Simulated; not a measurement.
**Single-point calculation, with input and output: MoTe2**

MoTe2 (6 atoms in the cell), computed with DFT, PBE, dispersion d3bj, plane waves, PAW, no spin polarisation.

The structure derives from an entry of the Crystallography Open Database. Figures and captions count atoms from 1; the log counts them from 0 in places.

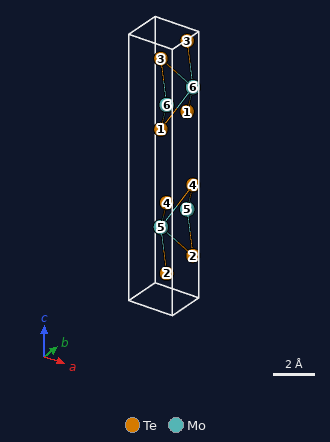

The structure as given in the input (ball-and-stick view of the cell of the calculation, repeated 1 × 2 × 1, seen slightly off an axis; atoms are numbered from 1 in the order of the input). Near neighbours in the crystal (not all of them lie inside the picture): Te has 3 Mo at 2.72 Å; Mo has 6 Te at 2.72 Å.

**Input file**
```yaml
crystal:
  lattice:
    - [3.4969490424, 0.0, 0.0]
    - [-1.7484745212, 3.0284467064, 0.0]
    - [0.0, 0.0, 13.6852907691]
  atoms:
    - { symbol: Te, position: [0.3333333333, 0.6666666667, 0.6172060714] }
    - { symbol: Te, position: [0.6666666667, 0.3333333333, 0.1172060714] }
    - { symbol: Te, position: [0.3333333333, 0.6666666667, 0.8827939286] }
    - { symbol: Te, position: [0.6666666667, 0.3333333333, 0.3827939286] }
    - { symbol: Mo, position: [0.3333333333, 0.6666666667, 0.25] }
    - { symbol: Mo, position: [0.6666666667, 0.3333333333, 0.75] }
basis:
  ecutwfc: 420
kpoints:
  mp_grid: { grid: [6, 6, 2] }
hamiltonian:
  xc: pbe
  dispersion: d3bj
scf:
  occupations: { method: gaussian, width: 0.02 }
  n_extra_bands: 16
output:
  forces: true
  eigenvalues: true
  stress: true
```

Machine: 2 threads of Intel Xeon (Sapphire Rapids), 16 GiB of memory available, shared host.

Run as:
```bash
dft run input.yaml --threads 2 --pin off --max-ram 5120MiB --backend cpu --events-out ev --progress --plain --runs-dir out
```

**Log**
```
scf.n_extra_bands = 16 over 46 filled bands (N_el = 92.0): the run solves 62 bands
Engine: dft, x86_64-unknown-linux-gnu
Pseudopotentials: kind: paw
Pseudopotential: Te, paw, valence charge 16, recommended cutoff 420 eV (normal), Te.paw
Pseudopotential: Mo, paw, valence charge 14, recommended cutoff 420 eV (normal), Mo.paw
Functional definition: PBE
  parameter kappa = 0.804
  parameter beta = 0.06672455060314922
  exchange = pbe_x(kappa = kappa, mu = beta*pi^2/3)
  correlation = pbe_c(beta = beta)
Crystal: 6 atoms, lattice volume = 144.932 Å³
Basis set: ecut = 420 eV, 2835 PW (Γ), exchange–correlation on 48×48×192 points (8 copies of the dense FFT grid, shifted against one another)
Bands: 62, of which v1, the nominal top of the filled ones, is band 46 counted from 1 (45 counted from 0)
Symmetry: 24 space group operations
Space group: P63/mmc (ITA 194), of the structure as read, at distance tolerance 5.3e-5 Å
k-points: 14 of 72
Non-local potential: Te, projectors of the file, l = 0: 2, l = 1: 2, l = 2: 2, l = 3: 2
Non-local potential: Mo, projectors of the file, l = 0: 3, l = 1: 2, l = 2: 2, l = 3: 1
PAW form: soft (Blöchl's): semilocal exchange-correlation on the pseudo side does not see the compensation charge
PAW one-centre angular grid: Te, 590 points (default); XC on 64 Gauss nodes
PAW one-centre angular grid: Mo, 590 points (default); XC on 64 Gauss nodes
Initial density: superposition of atomic densities (neutral atoms: chi_scale 0, normalization atom), corrected by the library's trained network
Initial wavefunctions: pseudopotential atomic-orbital guess
Functional: x = pbe(κ = 0.804, μ = 0.2195149727645171), c = pbe(β = 0.06672455060314922)
SCF iter   1: F=—  HF=-37836.627030 eV  |F-HF|=—  |Δ(HF+E_count)|=         —  Δρ=4.31e-3  dr2=1.16e-2  ethr=1.77e-3  ⟨swp⟩=6.8  Hψ=3546  notcnv=0  defer=21
preconditioner: auto → Resta (q_TF=auto, 2.529 Å⁻¹)  ε∞=5.0  [insulator: Δε(μ)=0.711 eV  Ē_g=9.307 eV  σ=0.020 eV  W_gap=1.00  n_scr=52 (ndim 8)  ℏωp=18.5 eV  f_vac=0.012  D(μ)=0.00/eV (n_scr^D=0)  ε∞_Penn≈5.0]
SCF iter   2: F=—  HF=-37836.634689 eV  |F-HF|=—  |Δ(HF+E_count)|=   7.66e-3  Δρ=2.57e-3  dr2=4.79e-3  ethr=1.26e-5  ⟨swp⟩=2.1  Hψ=1362  notcnv=0  defer=123
SCF iter   3: F=—  HF=-37836.637588 eV  |F-HF|=—  |Δ(HF+E_count)|=   2.90e-3  Δρ=1.42e-3  dr2=2.77e-3  ethr=5.21e-6  ⟨swp⟩=2.0  Hψ=1039  notcnv=0  defer=123
SCF iter   4: F=—  HF=-37836.638498 eV  |F-HF|=—  |Δ(HF+E_count)|=   9.10e-4  Δρ=1.26e-4  dr2=1.70e-5  ethr=3.01e-6  ⟨swp⟩=2.0  Hψ=974  notcnv=0  defer=123
SCF iter   5: F=—  HF=-37836.638520 eV  |F-HF|=—  |Δ(HF+E_count)|=   2.23e-5  Δρ=5.13e-5  dr2=3.15e-6  ethr=1.84e-8  ⟨swp⟩=2.0  Hψ=990  notcnv=0  defer=123
SCF iter   6: F=—  HF=-37836.638527 eV  |F-HF|=—  |Δ(HF+E_count)|=   6.92e-6  Δρ=1.10e-5  dr2=2.30e-7  ethr=3.42e-9  ⟨swp⟩=2.0  Hψ=995  notcnv=0  defer=123
SCF iter   7: F=-37836.638528 eV  HF=-37836.638527 eV  |F-HF|=1.24e-8  |Δ(HF+E_count)|=   2.10e-7  Δρ=3.14e-6  dr2=1.81e-8  ethr=1.09e-10  ⟨swp⟩=11.6  Hψ=4127  notcnv=0
SCF 1 converged in 7 iterations: F = -37836.638528 eV  dr2 = 1.81e-8
  greatest PAW one-centre occupation: 0.998 electrons in one spin orbital (limit 2), on the Mo atom at site 5 (counted from 0), in its partial waves of l = 0
SCF converged after 7 iterations
Free energy (F): -37836.638528 eV
Harris-Foulkes:  -37836.638527 eV  (|F-HF|=1.24e-8)
Internal energy: -37836.638528 eV  (E = F + TS)
E sigma→0 (E₀):  -37836.638528 eV
Fermi energy:    13.467613 eV
--- Per-component energies (eV) ---
  E_band       = -1091.949960
  E_kinetic    = 1610.832013
  E_local      = -6924.455737  (includes V_loc(G=0)·N_el)
  E_nonlocal   = -952.614768
  E_hartree    = 3931.441823
  E_xc         = -866.728670
  E_vxc        = -878.268444  (∫ρ·V_xc dr)
  E_paw        = -25053.931553  (= ΣΔE_a)
  E_vpaw       = -1810.332348  (= ΣTr[D̂ρ^β])
  E_aug_tail   = -0.000572  (compensation charges beyond the density's cutoff)
  E_ewald      = -9577.853539
  E_disp       = -3.327523  (pairwise vdW)
  E_smearing   = -0.000000  (= −TS)
  E_closure    = 0.000000  (closes the sum)
  Σ components = -37836.638528   (vs F -37836.638528, Δ=0.00e0)
--- Forces (eV/Å), atoms counted from 1 ---
  atom   1  Te    -0.00000000     0.00000000     0.00577192
  atom   2  Te     0.00000000    -0.00000000     0.00577192
  atom   3  Te    -0.00000000     0.00000000    -0.00577192
  atom   4  Te     0.00000000    -0.00000000    -0.00577192
  atom   5  Mo     0.00000000     0.00000000     0.00000000
  atom   6  Mo     0.00000000    -0.00000000     0.00000000
  max |Σ_I F_I| component: 1.16e-18 eV/Å
--- Stress (GPa, compression-positive) ---
       -0.004444       0.000000       0.000000
        0.000000      -0.004444       0.000000
        0.000000       0.000000      -0.045853
  P = ⅓ Tr σ = -0.0182 GPa (-0.182 kbar)
--- Band table (eV; the first three rows and the last of 14) ---
  k-point 0: bands = ["-47.7384", "-47.7384", "-23.6694", "-23.6694", "-23.6687", "-23.6687", "-23.6585", "-23.6585", "-23.6581", "-23.6581", "-23.6065", "-23.6065", "-23.6036", "-23.6036", "-23.5962", "-23.5962", "-23.5936", "-23.5936", "-23.5870", "-23.5850", "-23.5787", "-23.5767", "-21.9145", "-21.9145", "-21.7471", "-21.7471", "-21.7471", "-21.7471", "-0.1134", "0.3377", "0.6800", "1.3658", "6.9869", "8.5650", "9.7216", "11.2887", "11.2887", "11.3106", "11.3106", "11.9250", "12.0554", "12.0554", "12.1050", "12.1050", "12.9437", "13.1135", "15.9767", "15.9767", "16.1622", "16.1622", "16.1672", "16.1672", "16.5153", "16.5153", "18.9514", "19.3742", "20.4584", "20.6433", "21.5283", "21.9481", "21.9481", "22.5648"]
  k-point 1: bands = ["-47.7384", "-47.7384", "-23.6691", "-23.6691", "-23.6691", "-23.6691", "-23.6583", "-23.6583", "-23.6583", "-23.6583", "-23.6052", "-23.6052", "-23.6052", "-23.6052", "-23.5947", "-23.5947", "-23.5947", "-23.5947", "-23.5861", "-23.5861", "-23.5776", "-23.5776", "-21.9145", "-21.9145", "-21.7471", "-21.7471", "-21.7471", "-21.7471", "0.0393", "0.0393", "1.0902", "1.0902", "7.5651", "7.5651", "10.9717", "10.9717", "11.2993", "11.2993", "11.2993", "11.2993", "12.0804", "12.0804", "12.0804", "12.0804", "13.0692", "13.0692", "16.0165", "16.0165", "16.0165", "16.0165", "16.3933", "16.3933", "16.3933", "16.3933", "19.2453", "19.2453", "20.9924", "20.9924", "21.2884", "21.2884", "22.2084", "22.2084"]
  k-point 2: bands = ["-47.7359", "-47.7359", "-23.6670", "-23.6663", "-23.6631", "-23.6630", "-23.6625", "-23.6624", "-23.6529", "-23.6525", "-23.6086", "-23.6076", "-23.6056", "-23.6056", "-23.6032", "-23.6008", "-23.5969", "-23.5940", "-23.5839", "-23.5828", "-23.5754", "-23.5737", "-21.8965", "-21.8965", "-21.7843", "-21.7843", "-21.7541", "-21.7541", "0.2822", "0.7239", "0.9818", "1.6184", "7.4161", "8.9546", "9.5517", "10.4284", "10.5370", "11.0115", "11.5811", "11.5846", "11.6418", "11.6646", "11.8520", "12.0100", "12.6117", "12.8406", "14.8903", "15.1662", "15.1748", "15.4050", "15.4721", "15.8583", "16.0895", "16.5322", "19.5837", "20.2442", "20.6923", "20.7028", "20.9376", "21.1658", "21.6311", "22.8385"]
  k-point 13: bands = ["-47.7271", "-47.7271", "-23.6738", "-23.6738", "-23.6512", "-23.6512", "-23.6456", "-23.6456", "-23.6450", "-23.6450", "-23.6245", "-23.6245", "-23.6134", "-23.6134", "-23.6010", "-23.6010", "-23.6009", "-23.6009", "-23.5779", "-23.5779", "-23.5640", "-23.5640", "-21.8667", "-21.8667", "-21.8347", "-21.8347", "-21.8248", "-21.8248", "2.5529", "2.5529", "2.7216", "2.7216", "8.2029", "8.2029", "8.3293", "8.3293", "9.0044", "9.0044", "9.2650", "9.2650", "10.4006", "10.4006", "11.0041", "11.0041", "12.8385", "12.8385", "14.1148", "14.1148", "14.6182", "14.6182", "15.4681", "15.4681", "16.6764", "16.6764", "18.1004", "18.1004", "19.0442", "19.0442", "20.5075", "20.5075", "22.0250", "22.0250"]
```

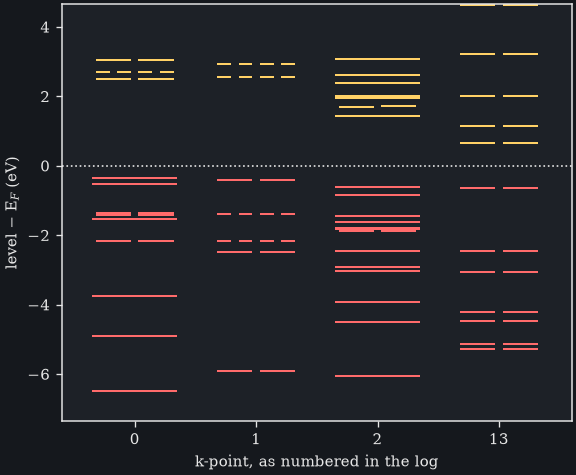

Kohn–Sham levels near the Fermi level (dotted) at the few k-points that the log prints; levels within 0.02 eV of each other stand side by side. Among these points the highest filled and lowest empty levels are 1.00 eV apart; the gap on the full mesh, 0.71 eV, has an edge at a point that isn't printed.

**Key numbers**

| quantity | value |
| --- | --- |
| outcome | converged |
| space group (tolerance 0.01 Å) | P6₃/mmc (194) |
| electrons treated | 92 |
| free energy | −37836.6385 eV |
| Fermi energy | 13.468 eV |
| gap on the k-point mesh | 0.71 eV |
| pressure | −0.02 GPa |
| largest force (length of the vector) | 0.006 eV/Å |
| wall time | 2.4 s (CPU time 4.6 s) |
| peak memory | 0.5 GiB |

Settings chosen away from the usual ones: scf.n_extra_bands set to 16.
